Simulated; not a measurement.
**Rb₃Tl: densities and their changes**

Space group I4/mmm. The cell comes from a database of computed structures, not from a measurement.

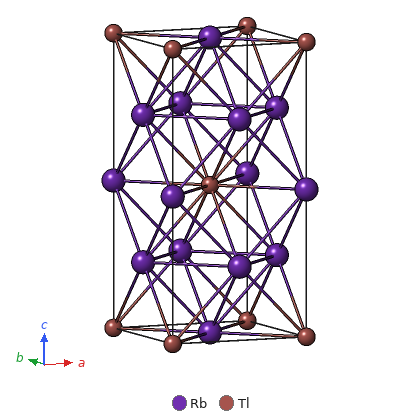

The conventional cell.

The calculation's input:

```
crystal:
  lattice:
    - [6.211174, 0.0, 0.0]
    - [0.0, 6.211174, 0.0]
    - [-3.105587, -3.105587, 6.305778]
  atoms:
    - { symbol: Rb, position: [0.75, 0.25, 0.5] }
    - { symbol: Rb, position: [0.25, 0.75, 0.5] }
    - { symbol: Rb, position: [0.5, 0.5, 0.0] }
    - { symbol: Tl, position: [0.0, 0.0, 0.0] }
basis:
  ecutwfc: 500
  fft_grid_basis: typed
kpoints:
  mp_grid: { grid: [6, 6, 6] }
hamiltonian:
  xc: pbesol
  pseudopotentials: { kind: paw }
scf:
  occupations: { method: gaussian, width: 0.05 }
output:
  forces: true
  stress: true
  eigenvalues: true
  bader: true
  write_density: true
  volumetric_format: npy
  elf: true
```

Command:

```sh
dft run input.yaml --threads 1 --pin off --max-ram 2560MiB --backend cpu --events-out ev --progress --plain --runs-dir out
```

The picture shows the conventional cell (a = 6.21 Å, b = 6.21 Å, c = 12.61 Å, α = 90.00°, β = 90.00°, γ = 90.00°).

All numbers below come from an electronic-structure code, DFT PBEsol, scalar-relativistic, plane waves, PAW.

Core electrons are frozen (PAW), so the maps are meaningful between the atoms, not at the nuclei.

### 1. Bonding charge

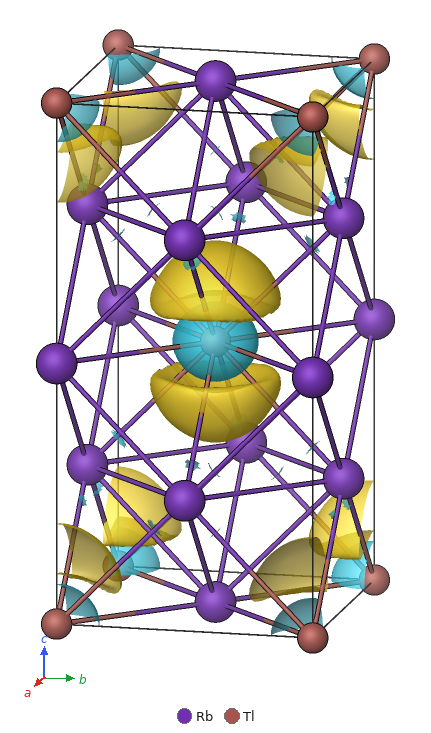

Deformation density (self-consistent density less superposed neutral spherical atoms): yellow surfaces at +0.008 and cyan ones at −0.008 e/Å³, in the conventional cell seen slightly off an axis (the regions close to the nuclei are left out). Cores are masked to 1.0 Å (Rb) and 0.9 Å (Tl).

Describe the bonding charge.

Over the whole cell, outside the masked cores, the largest gain, 0.014 e/Å³, lies 1.7 Å from a thallium nucleus, and the largest loss lies at the edge of the masked core of Tl.
In all about 0.12 e an atom is rearranged against the free atoms.

### 2. States by energy

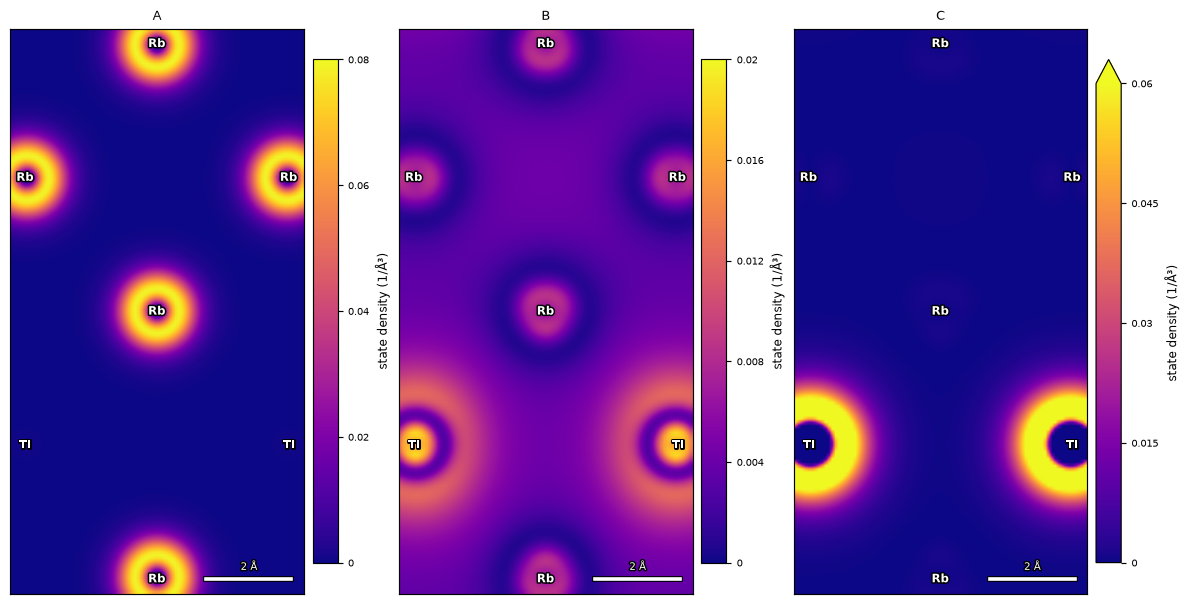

Rb₃Tl: densities of the states in three energy windows, on the (010) plane of the conventional cell.

Match the panels to the energy ranges (zero at the Fermi level): −12.93 to −12.55 eV, −6.15 to −5.92 eV and −1.2 to 0.0 eV.

Panel A: −12.93 to −12.55 eV, a separate group of bands (semicore or deep states), mainly Rb 4p (over 95 %).
Panel B: −1.2 to 0.0 eV, the filled states just under the Fermi level, mainly Tl 6p (55 %) and Rb 5s (40 %).
Panel C: −6.15 to −5.92 eV, a separate group of bands, mainly Tl 6s (90 %) and Rb 5s (10 %).
The characters are Löwdin shares on a minimal set of atomic orbitals.

### 3. Moving an atom

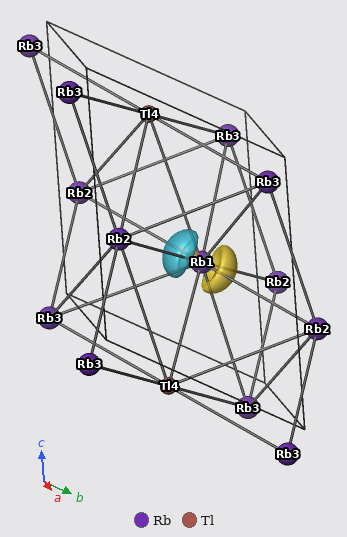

Rb₃Tl: one atom of the 4-atom cell (and its periodic copies) was moved a little. Density after less density before, yellow at +0.2 and cyan at −0.2 e/Å³, seen slightly off an axis; cell a = 6.21 Å, b = 6.21 Å, c = 7.68 Å, α = 113.84°, β = 113.84°, γ = 90.00°. The lobes lie largely inside the PAW sphere, where the density is a smoothed one.

Which atom moved, and which way?

Rb1 moved towards the yellow lobe, down and to the right in the picture. In the run the shift was 0.10 Å along [0 1 0] in the axes of the cell drawn.

How much does the computed force on the atom change?

The force on it changes by 0.07 eV/Å along the move, against it: a stiffness of about 0.67 eV/Å² for this sublattice shift.

Run times: 49 s (base cell), 28 s (state densities) and 89 s (moved atom), on 1 thread of Arm Neoverse N1, with other jobs on the host.
